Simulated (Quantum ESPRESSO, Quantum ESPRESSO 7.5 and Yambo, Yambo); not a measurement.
**Quasiparticle gap of WSeS (2H monolayer (Janus)) in Yambo**

Wanted: ground state, empty states, screening and self-energy for WSeS (2H monolayer (Janus)).

Program: Quantum ESPRESSO 7.5 and Yambo 5.3.0. Level of theory: PBE and many-body steps on it, plane waves. Results are calculated unless marked as measured.

**Experimental background.**

- Gap 1.84 eV: optical gap, neutral exciton emission from PL; photoluminescence; 300 K; monolayer (non-encapsulated monolayer on SiO2/Si) (“The Defects Genome of 2D Janus Transition Metal Dichalcogenides”, 2024, arxiv:2403.06165).

## (1) The starting structure

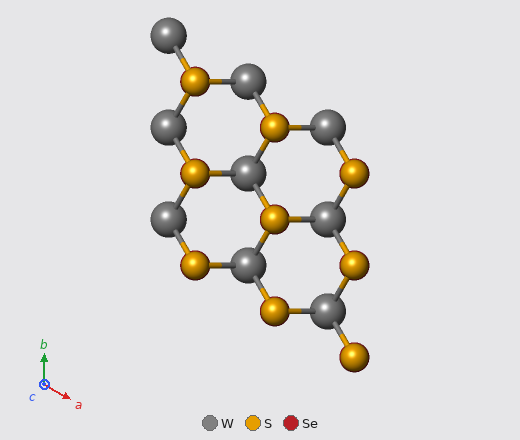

The starting structure, seen from above (tungsten grey, sulfur orange, selenium red). 3×3×1 cells are drawn.

The cell holds 3 atoms: 1 W, 1 S and 1 Se. Cell: a = 3.253 Å, b = 3.253 Å, c = 16.000 Å, α = 90.0°, β = 90.0°, γ = 120.0°. Vacuum lies along c.

The structure was relaxed with PBE. The runs that relaxed it are not among those shown. Spin-orbit coupling is left out unless a step names it.

## (2) Ground state

This step: Quantum ESPRESSO 7.5; DFT, PBE, plane waves, norm-conserving pseudopotentials.

The ground-state density comes first.

Contents of pw.in:

```
&control
  calculation = 'scf'
  prefix = 'x'
  outdir = 'o'
  pseudo_dir = 'pseudo'
/
&system
  ibrav = 0
  nat = 3
  ntyp = 3
  ecutwfc = 78.0
  nbnd = 23
  force_symmorphic = .true.
/
&electrons
  conv_thr = 1e-10
  electron_maxstep = 80
  mixing_beta = 0.5
/
ATOMIC_SPECIES
  W 183.84 W.upf
  S 32.06 S.upf
  Se 78.971 Se.upf
CELL_PARAMETERS angstrom
  3.2527246284 -0.0000000001 0.0000000000
  -1.6263623141 2.8169421597 0.0000000000
  0.0000000000 0.0000000000 16.0000000000
ATOMIC_POSITIONS crystal
  W 0.3333333333 0.6666666667 0.5036868736
  S 0.6666666667 0.3333333333 0.5997423433
  Se 0.6666666667 0.3333333333 0.3965707831
K_POINTS automatic
  12 12 1 0 0 0
```

Launch:

```bash
> OMP_NUM_THREADS=1 mpirun -n 4 pw.x -nk 4 -in pw.in > pw.out
```

The program printed:

```text
Program PWSCF v.7.5 starts

     This program is part of the open-source Quantum ESPRESSO suite
     for quantum simulation of materials; please cite
         "P. Giannozzi et al., J. Phys.:Condens. Matter 21 395502 (2009);
         "P. Giannozzi et al., J. Phys.:Condens. Matter 29 465901 (2017);
         "P. Giannozzi et al., J. Chem. Phys. 152 154105 (2020);
     in publications or presentations arising from this work. More details at
     Message from routine setup:
     using ibrav=0 with symmetry is DISCOURAGED, use correct ibrav instead

     G-vector sticks info

     bravais-lattice index     =            0
     lattice parameter (alat)  =       6.1468  a.u.
     unit-cell volume          =     989.3314 (a.u.)^3
     number of atoms/cell      =            3
     number of atomic types    =            3
     number of electrons       =        36.00
     number of Kohn-Sham states=           23
     kinetic-energy cutoff     =      78.0000  Ry
     charge density cutoff     =     312.0000  Ry
     scf convergence threshold =      1.0E-10
     mixing beta               =       0.5000
     number of iterations used =            8  plain     mixing
     Exchange-correlation= PBE
                           (   1   4   3   4   0   0   0)

     celldm(1)=   6.146759  celldm(2)=   0.000000  celldm(3)=   0.000000
     celldm(4)=   0.000000  celldm(5)=   0.000000  celldm(6)=   0.000000

     crystal axes: (cart. coord. in units of alat)
               a(1) = (   1.000000  -0.000000   0.000000 )
               a(2) = (  -0.500000   0.866025   0.000000 )
               a(3) = (   0.000000   0.000000   4.918953 )

     reciprocal axes: (cart. coord. in units 2 pi/alat)
               b(1) = (  1.000000  0.577350 -0.000000 )
               b(2) = (  0.000000  1.154701 -0.000000 )
               b(3) = ( -0.000000 -0.000000  0.203295 )
     Pseudo is Norm-conserving + core correction, Zval = 14.0
     Generated using ONCVPSP code by D. R. Hamann
     Using radial grid of 1396 points,  8 beta functions with:
     Pseudo is Norm-conserving + core correction, Zval =  6.0
     Generated using ONCVPSP code by D. R. Hamann
     Using radial grid of 1146 points,  6 beta functions with:
     Pseudo is Norm-conserving + core correction, Zval = 16.0
     Generated using ONCVPSP code by D. R. Hamann
     Using radial grid of 1214 points,  6 beta functions with:
     W                14.00   183.84000     W ( 1.00)
     S                 6.00    32.06000     S ( 1.00)
     Se               16.00    78.97100     Se( 1.00)

      6 Sym. Ops. (no inversion) found

   Cartesian axes

     site n.     atom                  positions (alat units)
         1        W      tau(   1) = (  -0.0000000   0.5773503   2.4776121  )
         2        S      tau(   2) = (   0.5000000   0.2886751   2.9501045  )
         3        Se     tau(   3) = (   0.5000000   0.2886751   1.9507131  )

     number of k points=    19
                       cart. coord. in units 2pi/alat
        k(    1) = (   0.0000000   0.0000000   0.0000000), wk =   0.0138889
        k(    2) = (   0.0000000   0.0962250   0.0000000), wk =   0.0833333
        k(    3) = (   0.0000000   0.1924501   0.0000000), wk =   0.0833333
        k(    4) = (   0.0000000   0.2886751   0.0000000), wk =   0.0833333
        k(    5) = (   0.0000000   0.3849002   0.0000000), wk =   0.0833333
        k(    6) = (   0.0000000   0.4811252   0.0000000), wk =   0.0833333
        k(    7) = (  -0.0000000  -0.5773503   0.0000000), wk =   0.0416667
        k(    8) = (   0.0833333   0.1443376   0.0000000), wk =   0.0833333
        k(    9) = (   0.0833333   0.2405626   0.0000000), wk =   0.1666667
        k(   10) = (   0.0833333   0.3367877   0.0000000), wk =   0.1666667
     [... 7 further rows ...]
        k(   18) = (   0.2500000   0.5292377   0.0000000), wk =   0.1666667
        k(   19) = (   0.3333333   0.5773503   0.0000000), wk =   0.0277778

     Dense  grid:    92101 G-vectors     FFT dimensions: (  36,  36, 180)

     Initial potential from superposition of free atoms

     starting charge      35.9994, renormalised to      36.0000
     Starting wfcs are   23 randomized atomic wfcs

     per-process dynamical memory:    79.5 Mb

     Self-consistent Calculation

     iteration #  1     ecut=    78.00 Ry     beta= 0.50

     Threshold (ethr) on eigenvalues was too large:
     Diagonalizing with lowered threshold

     total energy              =    -416.37670718 Ry
     estimated scf accuracy    <       0.09670900 Ry

     iteration #  2     ecut=    78.00 Ry     beta= 0.50

     total energy              =    -416.36330975 Ry
     estimated scf accuracy    <       0.17730847 Ry

     iteration #  3     ecut=    78.00 Ry     beta= 0.50

     total energy              =    -416.39508201 Ry
     estimated scf accuracy    <       0.05500307 Ry

     iteration #  4     ecut=    78.00 Ry     beta= 0.50

     total energy              =    -416.40037028 Ry
     estimated scf accuracy    <       0.00226387 Ry

     iteration #  5     ecut=    78.00 Ry     beta= 0.50

     total energy              =    -416.40087860 Ry
     estimated scf accuracy    <       0.00205325 Ry

     iteration #  6     ecut=    78.00 Ry     beta= 0.50

     total energy              =    -416.40109786 Ry
     estimated scf accuracy    <       0.00006690 Ry

     iteration #  7     ecut=    78.00 Ry     beta= 0.50

     total energy              =    -416.40111466 Ry
     estimated scf accuracy    <       0.00000754 Ry

     iteration #  8     ecut=    78.00 Ry     beta= 0.50

     total energy              =    -416.40111583 Ry
     estimated scf accuracy    <       0.00000043 Ry

     iteration #  9     ecut=    78.00 Ry     beta= 0.50

     total energy              =    -416.40111598 Ry
     estimated scf accuracy    <       0.00000012 Ry

     iteration # 10     ecut=    78.00 Ry     beta= 0.50

     total energy              =    -416.40111600 Ry
     estimated scf accuracy    <          7.0E-09 Ry

     iteration # 11     ecut=    78.00 Ry     beta= 0.50

     total energy              =    -416.40111600 Ry
     estimated scf accuracy    <          1.4E-10 Ry

     iteration # 12     ecut=    78.00 Ry     beta= 0.50

     End of self-consistent calculation

          k = 0.0000 0.0000 0.0000 ( 11539 PWs)   bands (ev):

   -72.6523 -46.1902 -46.1902 -46.1491 -46.1491 -46.1345 -36.8775 -36.7445
   -36.7445 -13.3325 -11.8476  -4.7733  -1.2842  -1.2842  -0.7981   0.1326
     0.1326   1.3376   4.2969   4.2969   4.5332   4.5332   5.8798

          k = 0.0000 0.0962 0.0000 ( 11519 PWs)   bands (ev):

   -72.6515 -46.1902 -46.1898 -46.1492 -46.1491 -46.1344 -36.8741 -36.7624
   -36.7487 -13.2258 -11.7999  -4.6413  -1.6093  -1.2059  -0.9665  -0.0150
     0.1261   1.2917   4.1111   4.1924   4.3530   4.5498   6.1739

          k = 0.0000 0.1925 0.0000 ( 11549 PWs)   bands (ev):

   -72.6493 -46.1902 -46.1889 -46.1496 -46.1492 -46.1340 -36.8649 -36.8108
   -36.7600 -12.9207 -11.6643  -4.2790  -2.2917  -1.4964  -1.0660  -0.2731
    -0.0080   1.0565   3.5872   4.1134   4.1453   4.9607   6.6445

          k = 0.0000 0.2887 0.0000 ( 11519 PWs)   bands (ev):

     [... further k-points ...]

     highest occupied, lowest unoccupied level (ev):     1.4014    3.0961

!    total energy              =    -416.40111600 Ry
     estimated scf accuracy    <          1.4E-11 Ry

     The total energy is the sum of the following terms:
     one-electron contribution =   -1451.48397185 Ry
     hartree contribution      =     724.21499559 Ry
     xc contribution           =     -87.95014422 Ry
     ewald contribution        =     398.81800448 Ry

     convergence has been achieved in  12 iterations

     XML data file, charge density, pseudopotentials, collected wavefunctions

=------------------------------------------------------------------------------=
   JOB DONE.
=------------------------------------------------------------------------------=
```

The job ended after 34 s (4 MPI ranks of Arm Neoverse V1, shared host; peak memory 0.58 GiB).

This step gave:

```yaml
total_energy: -5665.4258 eV
gap: 1.695 eV
k_of_the_valence_top: 0.3333, 0.3333, 0
k_of_the_conduction_bottom: 0.3333, 0.3333, 0
least_direct_gap: 1.695 eV
```

The gap is direct, at (0.333, 0.333, 0.000).

## (3) Bands along the symmetry lines

The cheap functional maps the bands first; the places of the edges decide which points the dearer methods must see.

Contents of pw.in:

```
&control
  calculation = 'bands'
  prefix = 'x'
  outdir = 'o'
  pseudo_dir = 'pseudo'
/
&system
  ibrav = 0
  nat = 3
  ntyp = 3
  ecutwfc = 78.0
  nbnd = 24
  force_symmorphic = .true.
/
&electrons
  conv_thr = 1e-9
  electron_maxstep = 80
  diago_full_acc = .true.
  diago_thr_init = 5e-6
/
ATOMIC_SPECIES
  W 183.84 W.upf
  S 32.06 S.upf
  Se 78.971 Se.upf
CELL_PARAMETERS angstrom
  3.2527246284 -0.0000000001 0.0000000000
  -1.6263623141 2.8169421597 0.0000000000
  0.0000000000 0.0000000000 16.0000000000
ATOMIC_POSITIONS crystal
  W 0.3333333333 0.6666666667 0.5036868736
  S 0.6666666667 0.3333333333 0.5997423433
  Se 0.6666666667 0.3333333333 0.3965707831
K_POINTS crystal
  25
  0.00000000 0.00000000 0.00000000 1
  0.06250000 0.00000000 0.00000000 1
  0.12500000 0.00000000 0.00000000 1
  0.18750000 0.00000000 0.00000000 1
  0.25000000 0.00000000 0.00000000 1
  0.31250000 0.00000000 0.00000000 1
  0.37500000 0.00000000 0.00000000 1
  0.43750000 0.00000000 0.00000000 1
  0.50000000 0.00000000 0.00000000 1
  0.47916667 0.04166667 0.00000000 1
  0.45833333 0.08333333 0.00000000 1
  0.43750000 0.12500000 0.00000000 1
  0.41666666 0.16666666 0.00000000 1
  0.39583333 0.20833333 0.00000000 1
  0.37500000 0.25000000 0.00000000 1
  0.35416666 0.29166666 0.00000000 1
  0.33333333 0.33333333 0.00000000 1
  0.29166666 0.29166666 0.00000000 1
  0.25000000 0.25000000 0.00000000 1
  0.20833333 0.20833333 0.00000000 1
  0.16666666 0.16666666 0.00000000 1
  0.12500000 0.12500000 0.00000000 1
  0.08333333 0.08333333 0.00000000 1
  0.04166667 0.04166667 0.00000000 1
  0.00000000 0.00000000 0.00000000 1
```

The program printed:

```text
[banner, memory and clock lines left out]
Program PWSCF v.7.5 starts

     Atomic positions and unit cell read from directory:
     o/x.save/

     Message from routine setup:
     using ibrav=0 with symmetry is DISCOURAGED, use correct ibrav instead

     G-vector sticks info

     bravais-lattice index     =            0
     lattice parameter (alat)  =       6.1468  a.u.
     unit-cell volume          =     989.3314 (a.u.)^3
     number of atoms/cell      =            3
     number of atomic types    =            3
     number of electrons       =        36.00
     number of Kohn-Sham states=           24
     kinetic-energy cutoff     =      78.0000  Ry
     charge density cutoff     =     312.0000  Ry
     Exchange-correlation= PBE
                           (   1   4   3   4   0   0   0)

     celldm(1)=   6.146759  celldm(2)=   0.000000  celldm(3)=   0.000000
     celldm(4)=   0.000000  celldm(5)=   0.000000  celldm(6)=   0.000000

     crystal axes: (cart. coord. in units of alat)
               a(1) = (   1.000000  -0.000000   0.000000 )
               a(2) = (  -0.500000   0.866025   0.000000 )
               a(3) = (   0.000000   0.000000   4.918953 )

     reciprocal axes: (cart. coord. in units 2 pi/alat)
               b(1) = (  1.000000  0.577350 -0.000000 )
               b(2) = (  0.000000  1.154701 -0.000000 )
               b(3) = ( -0.000000 -0.000000  0.203295 )
     Pseudo is Norm-conserving + core correction, Zval = 14.0
     Generated using ONCVPSP code by D. R. Hamann
     Using radial grid of 1396 points,  8 beta functions with:
     Pseudo is Norm-conserving + core correction, Zval =  6.0
     Generated using ONCVPSP code by D. R. Hamann
     Using radial grid of 1146 points,  6 beta functions with:
     Pseudo is Norm-conserving + core correction, Zval = 16.0
     Generated using ONCVPSP code by D. R. Hamann
     Using radial grid of 1214 points,  6 beta functions with:
     W                14.00   183.84000     W ( 1.00)
     S                 6.00    32.06000     S ( 1.00)
     Se               16.00    78.97100     Se( 1.00)

      6 Sym. Ops. (no inversion) found

   Cartesian axes

     site n.     atom                  positions (alat units)
         1        W      tau(   1) = (  -0.0000000   0.5773503   2.4776121  )
         2        S      tau(   2) = (   0.5000000   0.2886751   2.9501045  )
         3        Se     tau(   3) = (   0.5000000   0.2886751   1.9507131  )

     number of k points=    25
                       cart. coord. in units 2pi/alat
        k(    1) = (   0.0000000   0.0000000   0.0000000), wk =   0.0800000
        k(    2) = (   0.0625000   0.0360844   0.0000000), wk =   0.0800000
        k(    3) = (   0.1250000   0.0721688   0.0000000), wk =   0.0800000
[...]
[... 13 further rows ...]
        k(   24) = (   0.0416667   0.0721688   0.0000000), wk =   0.0800000
        k(   25) = (   0.0000000   0.0000000   0.0000000), wk =   0.0800000

     Dense  grid:    92101 G-vectors     FFT dimensions: (  36,  36, 180)

     The potential is recalculated from file :
     o/x.save/charge-density

     Starting wfcs are   23 randomized atomic wfcs +    1 random wfcs

     Band Structure Calculation

     End of band structure calculation

          k = 0.0000 0.0000 0.0000 ( 11539 PWs)   bands (ev):

   -72.6524 -46.1902 -46.1902 -46.1491 -46.1491 -46.1345 -36.8776 -36.7446
   -36.7446 -13.3325 -11.8476  -4.7733  -1.2842  -1.2842  -0.7981   0.1326
     0.1326   1.3376   4.2969   4.2969   4.5332   4.5332   5.8796   6.7398

          k = 0.0625 0.0361 0.0000 ( 11517 PWs)   bands (ev):

[...]
k = 0.1250 0.0722 0.0000 ( 11533 PWs)   bands (ev):

[...]
k = 0.0417 0.0722 0.0000 ( 11507 PWs)   bands (ev):

[...]
k = 0.0000 0.0000 0.0000 ( 11539 PWs)   bands (ev):

[...]
-36.7446 -13.3325 -11.8476  -4.7733  -1.2842  -1.2842  -0.7981   0.1326
     0.1326   1.3376   4.2969   4.2969   4.5332   4.5332   5.8796   6.7395

     XML data file, pseudopotentials, collected wavefunctions
```

Elapsed: 13 s, on 4 MPI ranks; peak memory 0.41 GiB; 53 s of CPU time.

Numbers from this step:

```
gap                        : 1.695 eV
k of the valence top       : 0.3333, 0.3333, 0
k of the conduction bottom : 0.3333, 0.3333, 0
least direct gap           : 1.695 eV
```

The gap is 1.695 eV, as in the run before at this level.

Electronic bands along the path, in eV, zero at the top of the highest filled band:

| point | band 15 | band 16 | band 17 | band 18 | band 19 | band 20 | band 21 | band 22 |
| --- | --- | --- | --- | --- | --- | --- | --- | --- |
| Γ | -2.20 | -1.27 | -1.27 | -0.06 | 2.90 | 2.90 | 3.13 | 3.13 |
| M | -3.19 | -2.11 | -1.03 | -0.90 | 2.61 | 2.95 | 3.81 | 4.53 |
| K | -3.77 | -3.24 | -2.31 | 0.00 | 1.69 | 3.10 | 3.74 | 5.17 |
| Γ | -2.20 | -1.27 | -1.27 | -0.06 | 2.90 | 2.90 | 3.13 | 3.13 |

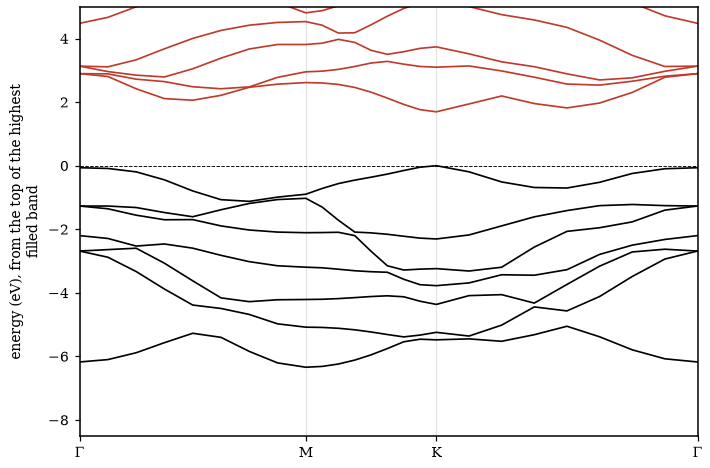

Electronic bands along the path; lines of filled and empty bands in two colours.

[end of part 1 of 3]

[Paths, hosts, dates, memory and timing lines, banners, echoed tables and standing remarks are left out of the program output.]

[Logs are printed without paths, hosts, clocks, repeated set-up lines and the standing remarks that a program may print on its own settings, such as how far it seeks lower states.]

[Runs of the session that timed out or met a known fault of the program may be left out.]

[Hosts, paths, dates, database ids (printed as entryN), source tags and the programs' standing remarks are cut or masked in the printed files.]
